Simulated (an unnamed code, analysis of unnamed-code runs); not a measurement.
# FeSO4 (Pnma): a line between two Fe sites for an added electron, part 2 of 3

Question: does an added electron stay on the Fe atom where it is started in FeSO4 (Pnma), and if so, how high is the barrier for a hop to another Fe site nearby? Model: a cell of 48 host atoms.

unnamed code; plane-wave PAW DFT, PBEsol+U; relaxation of all atoms of a supercell at fixed charge in a uniform background.

So far. Step 2 (The cell without the carrier): The largest displacement from an ideal site is 0.012 Å.

## Step 3: The electron on the first site

The nearest neighbour or neighbours of the site start displaced and the site's starting moment is changed by the carrier's spin, since a carrier doesn't trap itself in the undistorted lattice.

The input, A.relax/input.yaml:

```yaml
crystal:
  lattice:
    - [-6.0e-08, 6.76682404, 4.82509291]
    - [8.7456726, -8.0e-08, 4.82509291]
    - [8.74567254, 6.76682396, 0.0]
  atoms:
    - { symbol: Fe, position: [0.250673, 0.250923, 0.249442], spin: 4.0 }
    - { symbol: Fe, position: [0.750703, 0.750898, 0.749401], spin: 4.0 }
    - { symbol: Fe, position: [0.250764, 0.750836, 0.249425], spin: 4.0 }
    - { symbol: Fe, position: [0.750855, 0.250754, 0.749464], spin: 4.0 }
    - { symbol: Fe, position: [0.000721, 0.50086, -0.000569], spin: -4.0 }
    - { symbol: Fe, position: [0.500621, 0.000753, 0.499485], spin: -4.0 }
    - { symbol: Fe, position: [0.000529, 0.000756, -0.000288], spin: -4.0 }
    - { symbol: Fe, position: [0.500704, 0.500714, 0.499506], spin: -3.0 }
    - { symbol: S, position: [0.225222, 0.298592, 0.524962] }
    - { symbol: S, position: [0.725216, 0.798683, 0.024853] }
    - { symbol: S, position: [0.298517, 0.725463, 0.951636] }
    - { symbol: S, position: [0.798554, 0.225351, 0.451638] }
    - { symbol: S, position: [0.276142, 0.203005, 0.974076] }
    - { symbol: S, position: [0.776106, 0.702891, 0.474105] }
    - { symbol: S, position: [0.202858, 0.776288, 0.547214] }
    - { symbol: S, position: [0.702847, 0.276233, 0.047358] }
    - { symbol: O, position: [0.05132, 0.179413, 0.69891] }
    - { symbol: O, position: [0.554054, 0.688936, 0.182877] }
    - { symbol: O, position: [0.179308, 0.551569, 0.070808] }
    - { symbol: O, position: [0.67944, 0.051417, 0.570748] }
    - { symbol: O, position: [0.447356, 0.312574, 0.816054] }
    - { symbol: O, position: [0.949985, 0.822149, 0.300174] }
    - { symbol: O, position: [0.322102, 0.950151, 0.428051] }
    - { symbol: O, position: [0.821953, 0.45018, 0.928209] }
    - { symbol: O, position: [0.316597, 0.218024, 0.433494] }
    - { symbol: O, position: [0.816807, 0.718197, 0.933314] }
    - { symbol: O, position: [0.218008, 0.816927, 0.032208] }
    - { symbol: O, position: [0.729986, 0.306579, 0.534089] }
    - { symbol: O, position: [0.184764, 0.283738, 0.065374] }
    - { symbol: O, position: [0.684509, 0.783411, 0.565616] }
    - { symbol: O, position: [0.271351, 0.694925, 0.464897] }
    - { symbol: O, position: [0.783453, 0.184784, 0.966774] }
    - { symbol: O, position: [0.198842, 0.642714, 0.733343] }
    - { symbol: O, position: [0.698949, 0.14262, 0.233443] }
    - { symbol: O, position: [0.142534, 0.199035, 0.925541] }
    - { symbol: O, position: [0.65083, 0.710562, 0.421389] }
    - { symbol: O, position: [0.484601, 0.676803, 0.947722] }
    - { symbol: O, position: [0.984645, 0.176826, 0.447709] }
    - { symbol: O, position: [0.176615, 0.484697, 0.391435] }
    - { symbol: O, position: [0.676583, 0.984764, 0.891304] }
    - { symbol: O, position: [0.302411, 0.859076, 0.76556] }
    - { symbol: O, position: [0.802509, 0.358942, 0.265535] }
    - { symbol: O, position: [0.350654, 0.290823, 0.577585] }
    - { symbol: O, position: [0.858741, 0.802666, 0.073451] }
    - { symbol: O, position: [0.016799, 0.824989, 0.551059] }
    - { symbol: O, position: [0.516746, 0.324745, 0.051318] }
    - { symbol: O, position: [0.324615, 0.016909, 0.107771] }
    - { symbol: O, position: [0.824772, 0.516846, 0.607653] }
total_charge: -1
basis:
  ecutwfc: 420
  xc_grid: 2
hamiltonian:
  xc: pbesol
  hubbard: { sites: [{ species: Fe, l: d, u_eff: 5.0 }] }
kpoints:
  mp_grid: { grid: [1, 1, 1] }
magnetization:
  spin_polarized: true
  initial_magnetization: 1
  spin_locking: { lock_magnetization: hard }
scf:
  occupations: { method: fermi_dirac, width: 0.01 }
  max_iter: 120
  lower_state_search: "off"
output:
  forces: true
relax:
  f_tol: 0.015
  max_steps: 70
  escape_saddle: false
checkpoint:
  write: "../A.relax.run"
  compress: false
  write_wavefunctions: true
  write_every: 100000
```

The run is started by

```bash
$ dft run input.yaml --threads 8 --pin off --max-ram 17899MiB --backend cpu --events-out ev --progress --plain --runs-dir out
```

Numbers of over 12 decimals in the logs are rounded to 6 here.

What it wrote:

```text
[...]
Crystal: 48 atoms, lattice volume = 571.102 Å³
Basis set: ecut = 420 eV, 11163 PW (Γ), exchange–correlation on 120×144×150 points (8 copies of the dense FFT grid, shifted against one another)
Bands: 233, of which v1, the nominal top of the filled ones, is band 185 counted from 1 (184 counted from 0)
Symmetry: 1 space group operations
[...]
k-points: 1
[...]
Starting moments: Σ|m| = 31 μB on 8 of 48 sites
[...]
SCF iter   1: F=—  HF=-60638.100368 eV  |F-HF|=—  |Δ(HF+E_count)|=         —  Δρ=2.28e-1 (↑2.28e-1 ↓2.21e-1)  dr2=9.85e2  dr2_m=7.77e1  M=1.000 μB ∫|m|=11.069 μB  β_m=0.30  ethr=3.10e-3  ⟨swp⟩=5.0  Hψ=1797  notcnv=0  defer=54
[...]
SCF iter  85: F=-60578.969731 eV  HF=-60578.969728 eV  |F-HF|=3.78e-6  |Δ(HF+E_count)|=   6.97e-5  Δρ=2.49e-5 (↑2.49e-5 ↓6.83e-6)  dr2=1.22e-6  dr2_m=7.96e-7  M=1.000 μB ∫|m|=30.451 μB  ethr=5.14e-10  ⟨swp⟩=2.0  Hψ=1969  notcnv=0
SCF 1 converged in 85 iterations: F = -60578.969731 eV  dr2 = 1.22e-6
[...]
relax step   1: F+E_penalty+E_count = -60578.96973129 eV  Δ(F+E_penalty+E_count) = +0.000e0 eV  max|allowed force component| = 3.979e0 eV/Å  Δτ_max = 0.0000 Å  (85 SCF iters, dr2 threshold 5.63e-6 eV, accepted)
[...]
relax step   2: F+E_penalty+E_count = -60579.53173195 eV  Δ(F+E_penalty+E_count) = -5.620e-1 eV  max|allowed force component| = 1.980e0 eV/Å  Δτ_max = 0.0326 Å  (5 SCF iters, dr2 threshold 1.00e-4 eV, accepted)
relax step   3: F+E_penalty+E_count = -60579.82276062 eV  Δ(F+E_penalty+E_count) = -2.910e-1 eV  max|allowed force component| = 2.246e-1 eV/Å  Δτ_max = 0.0419 Å  (9 SCF iters, dr2 threshold 1.00e-4 eV, accepted)
relax step   4: F+E_penalty+E_count = -60579.83298811 eV  Δ(F+E_penalty+E_count) = -1.023e-2 eV  max|allowed force component| = 1.284e-1 eV/Å  Δτ_max = 0.0142 Å  (12 SCF iters, dr2 threshold 3.15e-6 eV, accepted)
relax step   5: F+E_penalty+E_count = -60579.83900237 eV  Δ(F+E_penalty+E_count) = -6.014e-3 eV  max|allowed force component| = 7.091e-2 eV/Å  Δτ_max = 0.0159 Å  (13 SCF iters, dr2 threshold 1.03e-6 eV, accepted)
relax step   6: F+E_penalty+E_count = -60579.83983968 eV  Δ(F+E_penalty+E_count) = -8.373e-4 eV  max|allowed force component| = 2.618e-2 eV/Å  Δτ_max = 0.0066 Å  (7 SCF iters, dr2 threshold 1.53e-6 eV, accepted)
SCF iter   1: F=—  HF=-60579.839431 eV  |F-HF|=—  |Δ(HF+E_count)|=         —  Δρ=3.67e-4 (↑2.69e-4 ↓3.67e-4)  dr2=5.90e-4  dr2_m=9.06e-5  M=1.000 μB ∫|m|=30.438 μB  β_m=0.30  ethr=1.50e-6  ⟨swp⟩=5.0  Hψ=1141  notcnv=0  defer=78
[...]
SCF iter  13: F=-60579.840188 eV  HF=-60579.840188 eV  |F-HF|=1.63e-8  |Δ(HF+E_count)|=   9.68e-7  Δρ=3.06e-6 (↑3.06e-6 ↓2.59e-6)  dr2=9.58e-8  dr2_m=7.99e-9  M=1.000 μB ∫|m|=30.437 μB  ethr=2.28e-11  ⟨swp⟩=2.0  Hψ=1947  notcnv=0
SCF 7 converged in 13 iterations: F = -60579.840188 eV  dr2 = 9.58e-8
relax step   7: F+E_penalty+E_count = -60579.84018797 eV  Δ(F+E_penalty+E_count) = -3.483e-4 eV  max|allowed force component| = 1.370e-2 eV/Å  Δτ_max = 0.0038 Å  (13 SCF iters, accepted)
NSCF: frozen V_eff on 1 k-points
[...]
SCF converged after 13 iterations
[...]
Magnetization: 1.0000 μB (185.0000 up, 184.0000 down)
Absolute magnetization: 30.4438 μB (∫|ρ↑−ρ↓|, with the PAW one-centre terms)
[...]
Per-site moments (μB) at R_I (Å): [(3.389821, 0.826027), (3.389841, 0.826035), (3.406145, 0.832797), [... 45 left out ...]
Free energy (F): -60579.840188 eV
[...]
Internal energy: -60579.840188 eV  (E = F + TS)
E sigma→0 (E₀):  -60579.840188 eV
Fermi energy:    9.222597 (↑ 9.222680, ↓ 8.607579) eV
[...]
--- Forces (eV/Å), atoms counted from 1 ---
  atom   1  Fe     0.01033811     0.00423831    -0.00693908
  atom   2  Fe    -0.01030119    -0.00412976     0.00675097
  [... 4 atoms left out ...]
  atom   7  Fe     0.00003298    -0.00002476     0.00021378
  atom   8  Fe    -0.00007228    -0.00000121     0.00013802
  atom   9  S      0.00289289     0.00003174     0.00963078
  [... 3 atoms left out ...]
  atom  13  S     -0.00673178    -0.00806993     0.01338641
  [... 3 atoms left out ...]
  atom  17  O     -0.00217075     0.00063819    -0.00165503
  [... 3 atoms left out ...]
  atom  21  O      0.00104071     0.00306470    -0.00807997
  [... 5 atoms left out ...]
  atom  27  O     -0.00223791     0.00223980     0.00319412
  [... 3 atoms left out ...]
  atom  31  O     -0.00227454    -0.00304546    -0.00280934
  [... 3 atoms left out ...]
  atom  35  O     -0.00164945     0.00002817     0.00011419
  [... 7 atoms left out ...]
  atom  43  O     -0.00349294    -0.00153491    -0.00081880
  [... 5 atoms left out ...]
  max |Σ_I F_I| component: 3.53e-6 eV/Å
--- Band table (eV) ---
[...]
Occupation matrices written to <dir>
--- Relaxed structure (7 steps of the walk, 7 accepted, 0 SCFs on fresh bases) ---
  F+E_penalty+E_count = -60579.84018797 eV   max|allowed force component| = 1.370e-2 eV/Å
  atoms:
    - { symbol: Fe, position: [0.250803, 0.245210, 0.251399] }
    - { symbol: Fe, position: [0.750566, 0.756435, 0.747548] }
    [... 4 atoms left out ...]
    - { symbol: Fe, position: [0.000681, 0.000802, -0.000504] }
    - { symbol: Fe, position: [0.500671, 0.500800, 0.499507] }
    - { symbol: S, position: [0.224753, 0.291196, 0.529034] }
    [... 3 atoms left out ...]
    - { symbol: S, position: [0.278236, 0.197657, 0.979409] }
    [... 3 atoms left out ...]
    - { symbol: O, position: [0.046343, 0.175312, 0.700494] }
    [... 3 atoms left out ...]
    - { symbol: O, position: [0.452875, 0.315825, 0.813319] }
    [... 5 atoms left out ...]
    - { symbol: O, position: [0.215607, 0.812806, 0.035303] }
    [... 3 atoms left out ...]
    - { symbol: O, position: [0.276290, 0.685508, 0.468548] }
    [... 3 atoms left out ...]
    - { symbol: O, position: [0.148974, 0.195209, 0.925510] }
    [... 7 atoms left out ...]
    - { symbol: O, position: [0.357207, 0.287943, 0.580388] }
    [... 5 atoms left out ...]
```

Run time: 67 s. Hardware: 8 threads of Arm Neoverse V1, shared host; peak memory 1.3 GiB; 8.1 min of CPU time.

Step by step:

| step | energy less that of the first step (eV) | largest force component (eV/Å) |
| --- | --- | --- |
| 1 | 0.0000 | 3.9795 |
| 2 | -0.5620 | 1.9801 |
| 3 | -0.8530 | 0.2246 |
| 4 | -0.8633 | 0.1284 |
| 5 | -0.8693 | 0.0709 |
| 6 | -0.8701 | 0.0262 |
| 7 | -0.8705 | 0.0137 |

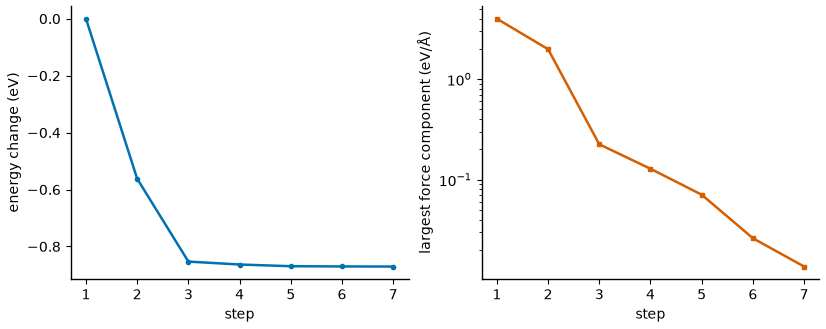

Energy and largest force along the relaxation.

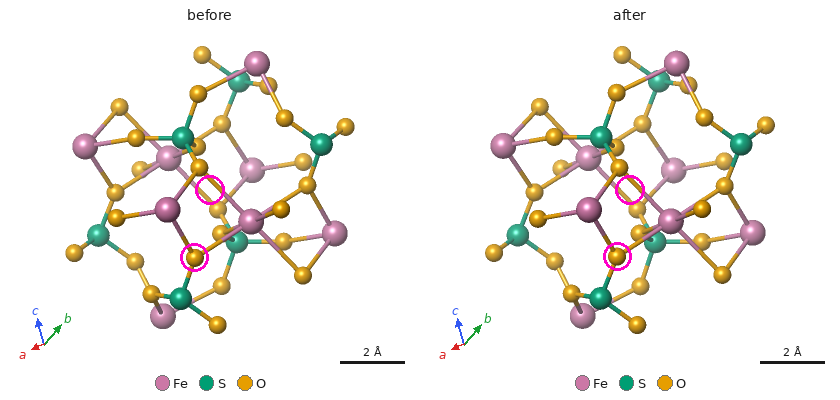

Before and after: the atoms that start within 5 Å of the centre. O28, which moves most, is ringed if it is among them. A ring with no atom in it marks the empty centre.

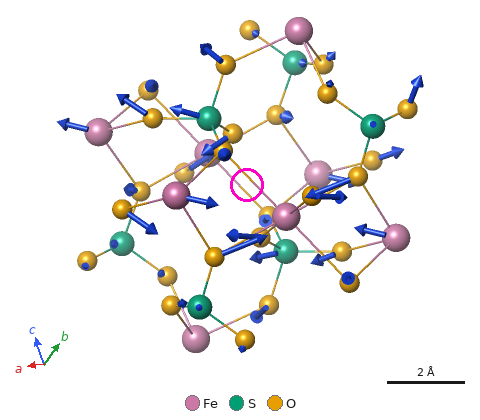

Displacements in the relaxation near the centre, exaggerated; the longest in the cell stands for 0.08 Å. A ring marks the centre wherever it is empty.

The atoms that moved most (Å):

| atom | dx | dy | dz | length |
| --- | --- | --- | --- | --- |
| O28 | 0.051 | -0.058 | 0.022 | 0.081 |
| O31 | -0.050 | 0.058 | -0.022 | 0.080 |
| O30 | 0.040 | 0.015 | 0.054 | 0.069 |
| O25 | -0.040 | -0.014 | -0.052 | 0.066 |
| O36 | 0.003 | -0.064 | -0.017 | 0.066 |
| O43 | -0.001 | 0.063 | 0.018 | 0.066 |
| O40 | -0.011 | -0.035 | 0.053 | 0.064 |
| O47 | 0.010 | 0.035 | -0.052 | 0.064 |

The moves above count from the input, in which the site's nearest neighbours were already displaced; the distances below compare with the cell without the carrier.

Distances from Fe8 without and with the electron:

| atom | without (Å) | with (Å) |
| --- | --- | --- |
| O36 | 2.02 | 2.11 |
| O43 | 2.02 | 2.11 |
| O28 | 2.15 | 2.20 |
| O31 | 2.15 | 2.20 |
| O21 | 2.29 | 2.40 |
| O18 | 2.29 | 2.40 |

The largest changes of the moments are 0.81 μB on Fe8, -0.02 μB on Fe2 and -0.02 μB on Fe1. The largest part sits on the chosen site.

## Step 4: The electron on the second site

The same start is made on the second site, to get the end of the hop.

The input, B.relax/input.yaml:

```yaml
crystal:
  lattice:
    - [-6.0e-08, 6.76682404, 4.82509291]
    - [8.7456726, -8.0e-08, 4.82509291]
    - [8.74567254, 6.76682396, 0.0]
  atoms:
    - { symbol: Fe, position: [0.250673, 0.250923, 0.249442], spin: 4.0 }
    - { symbol: Fe, position: [0.750703, 0.750898, 0.749401], spin: 4.0 }
[... 4 atom lines left out ...]
    - { symbol: Fe, position: [0.000529, 0.000756, -0.000288], spin: -3.0 }
[... 1 atom line left out ...]
    - { symbol: S, position: [0.225222, 0.298592, 0.524962] }
[... 3 atom lines left out ...]
    - { symbol: S, position: [0.276142, 0.203005, 0.974076] }
[... 7 atom lines left out ...]
    - { symbol: O, position: [0.450095, 0.322062, 0.800162] }
[... 13 atom lines left out ...]
    - { symbol: O, position: [0.150881, 0.210791, 0.921332] }
[... 7 atom lines left out ...]
    - { symbol: O, position: [0.358898, 0.302476, 0.573479] }
[... 4 atom lines left out ...]
    - { symbol: O, position: [0.824772, 0.516846, 0.607653] }
total_charge: -1
basis:
  ecutwfc: 420
  xc_grid: 2
hamiltonian:
  xc: pbesol
  hubbard: { sites: [{ species: Fe, l: d, u_eff: 5.0 }] }
kpoints:
  mp_grid: { grid: [1, 1, 1] }
magnetization:
  spin_polarized: true
  initial_magnetization: 1
  spin_locking: { lock_magnetization: hard }
scf:
  occupations: { method: fermi_dirac, width: 0.01 }
  max_iter: 120
  lower_state_search: "off"
output:
  forces: true
relax:
  f_tol: 0.015
  max_steps: 70
  escape_saddle: false
checkpoint:
  write: "../B.relax.run"
  compress: false
  write_wavefunctions: true
  write_every: 100000
```

What it wrote:

```text
[...]
Crystal: 48 atoms, lattice volume = 571.102 Å³
Basis set: ecut = 420 eV, 11163 PW (Γ), exchange–correlation on 120×144×150 points (8 copies of the dense FFT grid, shifted against one another)
Bands: 233, of which v1, the nominal top of the filled ones, is band 185 counted from 1 (184 counted from 0)
Symmetry: 1 space group operations
[...]
k-points: 1
[...]
Starting moments: Σ|m| = 31 μB on 8 of 48 sites
[...]
SCF iter   1: F=—  HF=-60638.088159 eV  |F-HF|=—  |Δ(HF+E_count)|=         —  Δρ=2.28e-1 (↑2.28e-1 ↓2.21e-1)  dr2=9.85e2  dr2_m=7.78e1  M=1.000 μB ∫|m|=11.066 μB  β_m=0.30  ethr=3.10e-3  ⟨swp⟩=5.0  Hψ=1790  notcnv=0  defer=53
[...]
F+E_penalty+E_count = -60579.84020029 eV   max|allowed force component| = 1.088e-2 eV/Å
  atoms:
    - { symbol: Fe, position: [0.250668, 0.256464, 0.247455] }
    - { symbol: Fe, position: [0.750681, 0.745154, 0.751495] }
[...]
- { symbol: Fe, position: [0.000752, 0.000819, -0.000552] }
    - { symbol: Fe, position: [0.500697, 0.500796, 0.499506] }
    - { symbol: S, position: [0.223147, 0.304059, 0.519540] }
[...]
- { symbol: S, position: [0.276541, 0.210512, 0.970057] }
[...]
- { symbol: O, position: [0.048496, 0.185944, 0.685613] }
[...]
- { symbol: O, position: [0.454971, 0.326385, 0.798635] }
[...]
- { symbol: O, position: [0.225319, 0.816108, 0.030255] }
    [... 3 atoms left out ...]
    - { symbol: O, position: [0.285685, 0.688766, 0.463750] }
    [... 3 atoms left out ...]
    - { symbol: O, position: [0.144102, 0.213890, 0.918622] }
    [... 7 atoms left out ...]
    - { symbol: O, position: [0.352383, 0.306499, 0.573452] }
    [... 5 atoms left out ...]
[key lines of the parts left out:]
SCF converged after 13 iterations
Magnetization: 1.0000 μB (185.0000 up, 184.0000 down)
Free energy (F): -60579.840200 eV
Fermi energy:    9.220618 (↑ 9.220687, ↓ 8.604542) eV
```

It took 71 s on 8 threads; peak memory 1.3 GiB; 8.7 min of CPU time.

Distances from Fe7 without and with the electron:

| atom | without (Å) | with (Å) |
| --- | --- | --- |
| O44 | 2.02 | 2.12 |
| O35 | 2.02 | 2.12 |
| O32 | 2.15 | 2.20 |
| O27 | 2.15 | 2.20 |
| O22 | 2.28 | 2.40 |
| O17 | 2.29 | 2.40 |

The largest changes of the moments are 0.81 μB on Fe7, -0.02 μB on Fe2 and -0.02 μB on Fe1. The largest part sits on the chosen site.

(Part 2 of 3 ends here.)

[Logs are printed without paths, hosts, clocks, repeated set-up lines and the standing remarks that a program may print on its own settings, such as how far it seeks lower states.]

[Hosts, paths, dates, database ids (printed as entryN), source tags and the programs' standing remarks are cut or masked in the printed files.]
